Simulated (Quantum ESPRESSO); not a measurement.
# Magnetic state of Mn3InC from several starts, part 2 of 3

Does Mn3InC prefer parallel or opposed moments, or none?

Quantum ESPRESSO 7.5; PBE; plane waves with GBRV 1.5 PBE potentials, no spin-orbit coupling.

So far, absolute magnetization (μB): step 2 (run 1 (ferro +++)) 6.86.

**3. Run 2 (antiferro q=(1/2,1/2,1/2) +−+−+−)**

This order needs a doubled cell of 10 atoms. The wavevector q is in fractions of the reciprocal vectors of the crystal's primitive cell, as the cells of these inputs are built from it; moments change sign between cells as cos(2π q·R).

pw.in

```
&CONTROL
  calculation = 'scf'
  prefix = 'pwscf'
  outdir = './tmp'
  pseudo_dir = './pseudo'
  disk_io = 'nowf'
/
&SYSTEM
  ibrav = 0
  celldm(1) = 8
  nat = 10
  ntyp = 4
  ecutwfc = 40
  ecutrho = 280
  nbnd = 78
  occupations = 'smearing'
  smearing = 'fd'
  degauss = 0.00367493
  nspin = 2
  starting_magnetization(1) = 0.2333
  starting_magnetization(2) = -0.2333
  starting_magnetization(3) = 0
  starting_magnetization(4) = 0
/
&ELECTRONS
  conv_thr = 2d-08
  electron_maxstep = 150
  mixing_beta = 0.3
/
ATOMIC_SPECIES
Mn1    54.9380 mn_pbe_v1.5.uspp.F.UPF
Mn2    54.9380 mn_pbe_v1.5.uspp.F.UPF
In    114.8180 in_pbe_v1.4.uspp.F.UPF
C      12.0110 c_pbe_v1.2.uspp.F.UPF
CELL_PARAMETERS alat
   1.8654738519739    0.0000000000000    0.0000000000000
   0.9327369259869    0.9327369259869    0.0000000000000
   0.9327369259869    0.0000000000000    0.9327369259869
ATOMIC_POSITIONS crystal
Mn1     0.2500000000    0.0000000000    0.0000000000
Mn2     0.7500000000    0.0000000000    0.0000000000
Mn1     0.7500000000    0.0000000000    0.5000000000
Mn2     0.2500000000    0.0000000000    0.5000000000
Mn1     0.7500000000    0.5000000000    0.0000000000
Mn2     0.2500000000    0.5000000000    0.0000000000
In      0.7500000000    0.5000000000    0.5000000000
In      0.2500000000    0.5000000000    0.5000000000
C       0.0000000000    0.0000000000    0.0000000000
C       0.5000000000    0.0000000000    0.0000000000
K_POINTS automatic
4 8 8 0 0 0
```

Launch:

```bash
$ OMP_NUM_THREADS=1 mpirun -n 4 pw.x -nk 4 -in pw.in > pw.out
```

The log of the run:

```text
[banner, memory and clock lines left out]
Program PWSCF v.7.5 starts

     Message from routine setup:
     using ibrav=0 with symmetry is DISCOURAGED, use correct ibrav instead

     bravais-lattice index     =            0
     lattice parameter (alat)  =       8.0000  a.u.
     unit-cell volume          =     830.9549 (a.u.)^3
     number of atoms/cell      =           10
     number of atomic types    =            4
     number of electrons       =       124.00
     number of Kohn-Sham states=           78
     kinetic-energy cutoff     =      40.0000  Ry
     charge density cutoff     =     280.0000  Ry
     scf convergence threshold =      2.0E-08
     mixing beta               =       0.3000
     number of iterations used =            8  plain     mixing
     Exchange-correlation= SLA  PW   PBE  PBE
                           (   1   4   3   4   0   0   0)

     celldm(1)=   8.000000  celldm(2)=   0.000000  celldm(3)=   0.000000
     celldm(4)=   0.000000  celldm(5)=   0.000000  celldm(6)=   0.000000

     crystal axes: (cart. coord. in units of alat)
               a(1) = (   1.865474   0.000000   0.000000 )
               a(2) = (   0.932737   0.932737   0.000000 )
               a(3) = (   0.932737   0.000000   0.932737 )

     reciprocal axes: (cart. coord. in units 2 pi/alat)
               b(1) = (  0.536057 -0.536057 -0.536057 )
               b(2) = (  0.000000  1.072114  0.000000 )
               b(3) = (  0.000000  0.000000  1.072114 )

     PseudoPot. # 1 for Mn read from file:
     mn_pbe_v1.5.uspp.F.UPF
     Pseudo is Ultrasoft + core correction, Zval = 15.0

     PseudoPot. # 2 for Mn read from file:
     mn_pbe_v1.5.uspp.F.UPF
     Pseudo is Ultrasoft + core correction, Zval = 15.0

     PseudoPot. # 3 for In read from file:
     in_pbe_v1.4.uspp.F.UPF
     Pseudo is Ultrasoft + core correction, Zval = 13.0

     PseudoPot. # 4 for C  read from file:
     c_pbe_v1.2.uspp.F.UPF
     Pseudo is Ultrasoft + core correction, Zval =  4.0

     atomic species   valence    mass     pseudopotential
     Mn1              15.00    54.93800     Mn( 1.00)
     Mn2              15.00    54.93800     Mn( 1.00)
     In               13.00   114.81800     In( 1.00)
     C                 4.00    12.01100     C ( 1.00)

     Starting magnetic structure
     atomic species   magnetization
     Mn1             0.233
     Mn2            -0.233
     In              0.000
     C               0.000

     12 Sym. Ops., with inversion, found ( 6 have fractional translation)

   Cartesian axes

     site n.     atom                  positions (alat units)
         1        Mn1    tau(   1) = (   0.4663685   0.0000000   0.0000000  )
         2        Mn2    tau(   2) = (   1.3991054   0.0000000   0.0000000  )
         3        Mn1    tau(   3) = (   1.8654739   0.0000000   0.4663685  )
         4        Mn2    tau(   4) = (   0.9327369   0.0000000   0.4663685  )
         5        Mn1    tau(   5) = (   1.8654739   0.4663685   0.0000000  )
         6        Mn2    tau(   6) = (   0.9327369   0.4663685   0.0000000  )
         7        In     tau(   7) = (   2.3318423   0.4663685   0.4663685  )
         8        In     tau(   8) = (   1.3991054   0.4663685   0.4663685  )
         9        C      tau(   9) = (   0.0000000   0.0000000   0.0000000  )
        10        C      tau(  10) = (   0.9327369   0.0000000   0.0000000  )

     number of k points=    35  Fermi-Dirac smearing, width (Ry)=  0.0037
                       cart. coord. in units 2pi/alat
        k(    1) = (   0.0000000   0.0000000   0.0000000), wk =   0.0039062
        k(    2) = (   0.0000000   0.0000000   0.1340142), wk =   0.0234375
        k(    3) = (   0.0000000   0.0000000   0.2680284), wk =   0.0234375
        k(    4) = (   0.0000000   0.0000000   0.4020426), wk =   0.0234375
        k(    5) = (   0.0000000   0.0000000  -0.5360568), wk =   0.0117188
        [... 30 further k-points ...]

     Dense  grid:    65763 G-vectors     FFT dimensions: (  80,  60,  60)

     Smooth grid:    28475 G-vectors     FFT dimensions: (  64,  45,  45)

     Check: negative core charge=   -0.000048
     Generating pointlists ...
     new r_m :   0.1924 (alat units)  1.5390 (a.u.) for type    1
     new r_m :   0.1924 (alat units)  1.5390 (a.u.) for type    2
     new r_m :   0.2721 (alat units)  2.1765 (a.u.) for type    3
     new r_m :   0.1924 (alat units)  1.5390 (a.u.) for type    4

     Initial potential from superposition of free atoms

     starting charge     117.9994, renormalised to     124.0000
     Starting wfcs are  104 randomized atomic wfcs

     Self-consistent Calculation

     iteration #  1     ecut=    40.00 Ry     beta= 0.30
     Davidson diagonalization with overlap
     ethr =  1.00E-02,  avg # of iterations =  3.0

     total energy              =   -1551.71904757 Ry
     estimated scf accuracy    <      24.07015329 Ry

     total magnetization       =    -0.00 Bohr mag/cell
     absolute magnetization    =    10.52 Bohr mag/cell

     iteration #  2     ecut=    40.00 Ry     beta= 0.30
     Davidson diagonalization with overlap
     ethr =  1.00E-02,  avg # of iterations =  4.1

     total energy              =   -1556.42846872 Ry
     estimated scf accuracy    <       4.15797284 Ry

     total magnetization       =    -0.00 Bohr mag/cell
     absolute magnetization    =    15.88 Bohr mag/cell

     [... further iterations left out ...]

     iteration # 19     ecut=    40.00 Ry     beta= 0.30
     Davidson diagonalization with overlap
     ethr =  5.79E-11,  avg # of iterations =  3.0

     total energy              =   -1557.15784465 Ry
     estimated scf accuracy    <       0.00000002 Ry

     total magnetization       =     0.03 Bohr mag/cell
     absolute magnetization    =    12.27 Bohr mag/cell

     iteration # 20     ecut=    40.00 Ry     beta= 0.30
     Davidson diagonalization with overlap
     ethr =  1.67E-11,  avg # of iterations =  3.8

     Magnetic moment per site  (integrated on atomic sphere of radius R)
     atom   1 (R=0.192)  charge= 12.0903  magn=  1.7134
     atom   2 (R=0.192)  charge= 12.0902  magn= -1.7047
     atom   3 (R=0.192)  charge= 12.0904  magn=  1.7134
     atom   4 (R=0.192)  charge= 12.0902  magn= -1.7047
     atom   5 (R=0.192)  charge= 12.0904  magn=  1.7134
     atom   6 (R=0.192)  charge= 12.0902  magn= -1.7047
     atom   7 (R=0.272)  charge= 11.0599  magn=  0.0016
     atom   8 (R=0.272)  charge= 11.0599  magn= -0.0017
     atom   9 (R=0.192)  charge=  3.1035  magn= -0.0003
     atom  10 (R=0.192)  charge=  3.1035  magn= -0.0003

     End of self-consistent calculation

     [... lines left out ...]
     the Fermi energy is    16.3318 ev

!    total energy              =   -1557.15784477 Ry
     estimated scf accuracy    <       0.00000002 Ry
     smearing contrib. (-TS)   =      -0.00739579 Ry
     internal energy E=F+TS    =   -1557.15044899 Ry

     The total energy is F=E-TS. E is the sum of the following terms:
     one-electron contribution =    -630.60314442 Ry
     hartree contribution      =     395.05904323 Ry
     xc contribution           =    -242.53277669 Ry
     ewald contribution        =   -1079.07357111 Ry

     total magnetization       =     0.03 Bohr mag/cell
     absolute magnetization    =    12.27 Bohr mag/cell

     convergence has been achieved in  20 iterations
```

Run time: 3.5 min. Hardware: 4 MPI ranks of Intel Xeon 6975P-C (Granite Rapids), shared host; peak memory 1 GiB; 14 min of CPU time.

Spin moment in the atom's sphere by atom:

```csv
atom,spin moment in the atom's sphere (μB)
Mn1,1.71
Mn2,-1.70
Mn3,1.71
Mn4,-1.70
Mn5,1.71
Mn6,-1.70
In7,0.00
In8,0.00
C9,0.00
C10,0.00
```

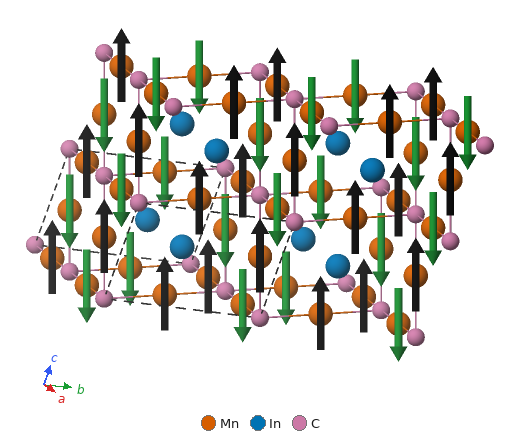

Spin moment in the atom's sphere as arrows, the longest 1.71 μB. Up and down stand for the sign. Arrows give size and sign along the axis of quantisation, drawn up and down the page. The two directions have two colours. 1×2×2 cells are drawn. Some periodic images of atoms are drawn too.

Numbers from this step:

```yaml
smearing_term_ts: 0.1006 eV
magnetization: 0.03 μB
absolute_magnetization: 12.27 μB
final_state: antiferromagnetic
```

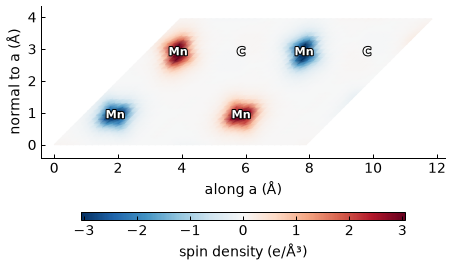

Spin density in the ac plane at fractional y = 0.000, with atoms of Mn and C within 0.2 Å of it. The map starts off the cell's origin, so that atoms lie inside it.

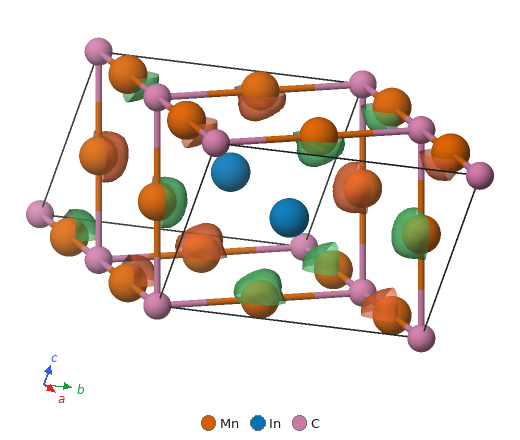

Surfaces of spin density = ±0.81 e/Å³, which hold about 50 % of the integral of its size. The two colours are the two signs.

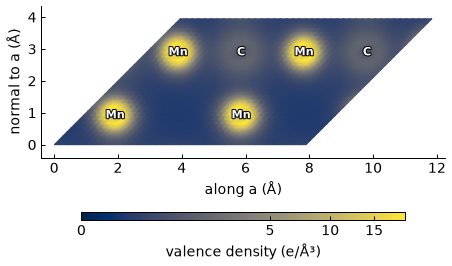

Valence density in the ac plane at fractional y = 0.000, with atoms of Mn and C within 0.2 Å of it. It is the smooth field of the valence electrons, not physical close to the nuclei. The map starts off the cell's origin, so that atoms lie inside it. The colour scale is stretched toward low values.

**4. Start 3: antiferro q=(0,0,1/2) +−+−+−**

The cell is doubled to 10 atoms to hold this order.

pw.in

```
&CONTROL
  calculation = 'scf'
  prefix = 'pwscf'
  outdir = './tmp'
  pseudo_dir = './pseudo'
  disk_io = 'nowf'
/
&SYSTEM
  ibrav = 0
  celldm(1) = 8
  nat = 10
  ntyp = 4
  ecutwfc = 40
  ecutrho = 280
  nbnd = 78
  occupations = 'smearing'
  smearing = 'fd'
  degauss = 0.00367493
  nspin = 2
  starting_magnetization(1) = 0.2333
  starting_magnetization(2) = -0.2333
  starting_magnetization(3) = 0
  starting_magnetization(4) = 0
/
&ELECTRONS
  conv_thr = 2d-08
  electron_maxstep = 150
  mixing_beta = 0.3
/
ATOMIC_SPECIES
Mn1    54.9380 mn_pbe_v1.5.uspp.F.UPF
Mn2    54.9380 mn_pbe_v1.5.uspp.F.UPF
In    114.8180 in_pbe_v1.4.uspp.F.UPF
C      12.0110 c_pbe_v1.2.uspp.F.UPF
CELL_PARAMETERS alat
   0.9327369259869    0.0000000000000    0.0000000000000
   0.0000000000000    0.9327369259869    0.0000000000000
   0.0000000000000    0.0000000000000    1.8654738519739
ATOMIC_POSITIONS crystal
Mn1     0.5000000000    0.0000000000    0.0000000000
Mn2     0.5000000000    0.0000000000    0.5000000000
Mn1     0.0000000000    0.0000000000    0.2500000000
Mn2     0.0000000000    0.0000000000    0.7500000000
Mn1     0.0000000000    0.5000000000    0.0000000000
Mn2     0.0000000000    0.5000000000    0.5000000000
In      0.5000000000    0.5000000000    0.2500000000
In      0.5000000000    0.5000000000    0.7500000000
C       0.0000000000    0.0000000000    0.0000000000
C       0.0000000000    0.0000000000    0.5000000000
K_POINTS automatic
8 8 4 0 0 0
```

The log of the run:

```text
     [... lines left out ...]
Program PWSCF v.7.5 starts
     [... lines left out ...]
     number of atoms/cell      =           10
     [... lines left out ...]
     number of electrons       =       124.00
     number of Kohn-Sham states=           78
     kinetic-energy cutoff     =      40.0000  Ry
     charge density cutoff     =     280.0000  Ry
     scf convergence threshold =      2.0E-08
     [... lines left out ...]
      8 Sym. Ops. (no inversion) found
     [... lines left out ...]
     number of k points=    45  Fermi-Dirac smearing, width (Ry)=  0.0037
     [... lines left out ...]
     iteration # 30     ecut=    40.00 Ry     beta= 0.30
     [... lines left out ...]
     Magnetic moment per site  (integrated on atomic sphere of radius R)
     atom   1 (R=0.192)  charge= 12.0962  magn=  1.8357
     atom   2 (R=0.192)  charge= 12.0962  magn= -1.8359
     atom   3 (R=0.192)  charge= 12.0933  magn=  2.0449
     atom   4 (R=0.192)  charge= 12.0934  magn= -2.0451
     atom   5 (R=0.192)  charge= 12.0962  magn=  1.8357
     atom   6 (R=0.192)  charge= 12.0962  magn= -1.8359
     atom   7 (R=0.272)  charge= 11.0601  magn= -0.0216
     atom   8 (R=0.272)  charge= 11.0601  magn=  0.0216
     atom   9 (R=0.192)  charge=  3.1035  magn= -0.1017
     atom  10 (R=0.192)  charge=  3.1035  magn=  0.1017
     [... lines left out ...]
     the Fermi energy is    16.4017 ev
!    total energy              =   -1557.16088808 Ry
     estimated scf accuracy    <       0.00000002 Ry
     smearing contrib. (-TS)   =      -0.00692160 Ry
     [... lines left out ...]
     total magnetization       =    -0.00 Bohr mag/cell
     absolute magnetization    =    13.86 Bohr mag/cell
     convergence has been achieved in  30 iterations
```

Elapsed: 3.8 min, on 4 MPI ranks; peak memory 1 GiB; 15 min of CPU time.

Spin moment in the atom's sphere by atom:

```csv
atom,spin moment in the atom's sphere (μB)
Mn1,1.84
Mn2,-1.84
Mn3,2.04
Mn4,-2.04
Mn5,1.84
Mn6,-1.84
In7,-0.02
In8,0.02
C9,-0.10
C10,0.10
```

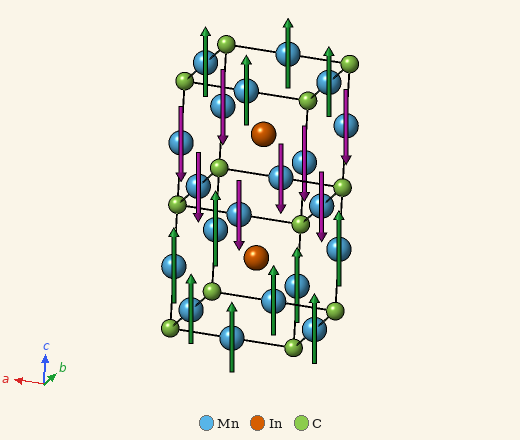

Spin moment in the atom's sphere as arrows, the longest 2.04 μB. Up and down stand for the sign. Arrows give size and sign along the axis of quantisation, drawn up and down the page. The two directions have two colours. Some periodic images of atoms are drawn too.

This step gave:

* smearing term TS: 0.09417 eV
* magnetization: 0 μB
* absolute magnetization: 13.86 μB
* final state: antiferromagnetic

**5. Run 4, typed as antiferro q=(0,0,1/2) +−+−−+**

The cell is doubled to 10 atoms to hold this order.

pw.in: that of step 4 with these lines changed.

```diff
@@ -43,4 +43,4 @@
 Mn2     0.0000000000    0.0000000000    0.7500000000
-Mn1     0.0000000000    0.5000000000    0.0000000000
-Mn2     0.0000000000    0.5000000000    0.5000000000
+Mn2     0.0000000000    0.5000000000    0.0000000000
+Mn1     0.0000000000    0.5000000000    0.5000000000
 In      0.5000000000    0.5000000000    0.2500000000
```

The log of the run:

```text
     [... lines left out ...]
Program PWSCF v.7.5 starts
     [... lines left out ...]
     number of atoms/cell      =           10
     [... lines left out ...]
     number of electrons       =       124.00
     number of Kohn-Sham states=           78
     kinetic-energy cutoff     =      40.0000  Ry
     charge density cutoff     =     280.0000  Ry
     scf convergence threshold =      2.0E-08
     [... lines left out ...]
      8 Sym. Ops. (no inversion) found ( 4 have fractional translation)
     [... lines left out ...]
     number of k points=    45  Fermi-Dirac smearing, width (Ry)=  0.0037
     [... lines left out ...]
     iteration # 25     ecut=    40.00 Ry     beta= 0.30
     [... lines left out ...]
     Magnetic moment per site  (integrated on atomic sphere of radius R)
     atom   1 (R=0.192)  charge= 12.0924  magn=  2.1557
     atom   2 (R=0.192)  charge= 12.0924  magn= -2.1554
     atom   3 (R=0.192)  charge= 12.0955  magn=  1.3610
     atom   4 (R=0.192)  charge= 12.0955  magn= -1.3620
     atom   5 (R=0.192)  charge= 12.0924  magn= -2.1554
     atom   6 (R=0.192)  charge= 12.0924  magn=  2.1557
     atom   7 (R=0.272)  charge= 11.0609  magn= -0.0266
     atom   8 (R=0.272)  charge= 11.0609  magn=  0.0266
     atom   9 (R=0.192)  charge=  3.1087  magn=  0.0000
     atom  10 (R=0.192)  charge=  3.1087  magn=  0.0000
     [... lines left out ...]
     the Fermi energy is    16.4390 ev
!    total energy              =   -1557.15805949 Ry
     estimated scf accuracy    <          6.6E-09 Ry
     smearing contrib. (-TS)   =      -0.00539732 Ry
     [... lines left out ...]
     total magnetization       =    -0.00 Bohr mag/cell
     absolute magnetization    =    13.75 Bohr mag/cell
     convergence has been achieved in  25 iterations
```

Wall time 3.2 min (4 MPI ranks); peak memory 1 GiB.

This step gave:

```yaml
smearing_term_ts: 0.07343 eV
magnetization: 0 μB
absolute_magnetization: 13.75 μB
final_state: antiferromagnetic
largest_moment: 2.156 μB
```

**6. Run 5 (antiferro q=(0,1/2,1/2) +−+−+−)**

This order needs a doubled cell of 10 atoms.

pw.in

```
&CONTROL
  calculation = 'scf'
  prefix = 'pwscf'
  outdir = './tmp'
  pseudo_dir = './pseudo'
  disk_io = 'nowf'
/
&SYSTEM
  ibrav = 0
  celldm(1) = 8
  nat = 10
  ntyp = 4
  ecutwfc = 40
  ecutrho = 280
  nbnd = 78
  occupations = 'smearing'
  smearing = 'fd'
  degauss = 0.00367493
  nspin = 2
  starting_magnetization(1) = 0.2333
  starting_magnetization(2) = -0.2333
  starting_magnetization(3) = 0
  starting_magnetization(4) = 0
/
&ELECTRONS
  conv_thr = 2d-08
  electron_maxstep = 150
  mixing_beta = 0.3
/
ATOMIC_SPECIES
Mn1    54.9380 mn_pbe_v1.5.uspp.F.UPF
Mn2    54.9380 mn_pbe_v1.5.uspp.F.UPF
In    114.8180 in_pbe_v1.4.uspp.F.UPF
C      12.0110 c_pbe_v1.2.uspp.F.UPF
CELL_PARAMETERS alat
   0.9327369259869    0.0000000000000    0.0000000000000
   0.0000000000000    1.8654738519739    0.0000000000000
   0.0000000000000    0.9327369259869    0.9327369259869
ATOMIC_POSITIONS crystal
Mn1     0.5000000000    0.0000000000    0.0000000000
Mn2     0.5000000000    0.5000000000    0.0000000000
Mn1     0.0000000000    0.7500000000    0.5000000000
Mn2     0.0000000000    0.2500000000    0.5000000000
Mn1     0.0000000000    0.2500000000    0.0000000000
Mn2     0.0000000000    0.7500000000    0.0000000000
In      0.5000000000    0.0000000000    0.5000000000
In      0.5000000000    0.5000000000    0.5000000000
C       0.0000000000    0.0000000000    0.0000000000
C       0.0000000000    0.5000000000    0.0000000000
K_POINTS automatic
8 4 8 0 0 0
```

The log of the run:

```text
     [... lines left out ...]
Program PWSCF v.7.5 starts
     [... lines left out ...]
     number of atoms/cell      =           10
     [... lines left out ...]
     number of electrons       =       124.00
     number of Kohn-Sham states=           78
     kinetic-energy cutoff     =      40.0000  Ry
     charge density cutoff     =     280.0000  Ry
     scf convergence threshold =      2.0E-08
     [... lines left out ...]
      4 Sym. Ops. (no inversion) found
     [... lines left out ...]
     number of k points=    65  Fermi-Dirac smearing, width (Ry)=  0.0037
     [... lines left out ...]
     iteration # 22     ecut=    40.00 Ry     beta= 0.30
     [... lines left out ...]
     Magnetic moment per site  (integrated on atomic sphere of radius R)
     atom   1 (R=0.192)  charge= 12.0968  magn=  2.2468
     atom   2 (R=0.192)  charge= 12.0968  magn= -2.2468
     atom   3 (R=0.192)  charge= 12.0936  magn=  1.7690
     atom   4 (R=0.192)  charge= 12.0936  magn= -1.7687
     atom   5 (R=0.192)  charge= 12.0936  magn=  1.7690
     atom   6 (R=0.192)  charge= 12.0936  magn= -1.7686
     atom   7 (R=0.272)  charge= 11.0619  magn=  0.0028
     atom   8 (R=0.272)  charge= 11.0619  magn= -0.0028
     atom   9 (R=0.192)  charge=  3.1077  magn= -0.0391
     atom  10 (R=0.192)  charge=  3.1077  magn=  0.0391
     [... lines left out ...]
     the Fermi energy is    16.4222 ev
!    total energy              =   -1557.16401419 Ry
     estimated scf accuracy    <       0.00000001 Ry
     smearing contrib. (-TS)   =      -0.00614871 Ry
     [... lines left out ...]
     total magnetization       =     0.00 Bohr mag/cell
     absolute magnetization    =    13.94 Bohr mag/cell
     convergence has been achieved in  22 iterations
```

Elapsed: 4.3 min, on 4 MPI ranks; peak memory 1.2 GiB; 17 min of CPU time.

This step gave:

```
smearing term TS       : 0.08366 eV
magnetization          : 0 μB
absolute magnetization : 13.94 μB
final state            : antiferromagnetic
largest moment         : 2.247 μB
```

(Continued in part 3 of 3.)

[Logs and program files are shortened in this print: banners, set-up blocks, solver, clock and traceback lines can be left out without a mark of their own.]

[Logs are printed without paths, hosts, clocks, repeated set-up lines and the standing remarks that a program may print on its own settings, such as how far it seeks lower states.]

[Hosts, paths, dates, database ids (printed as entryN), source tags and the programs' standing remarks are cut or masked in the printed files.]

[Where a cell is said to come from a database of computed structures, the database is the Materials Project.]
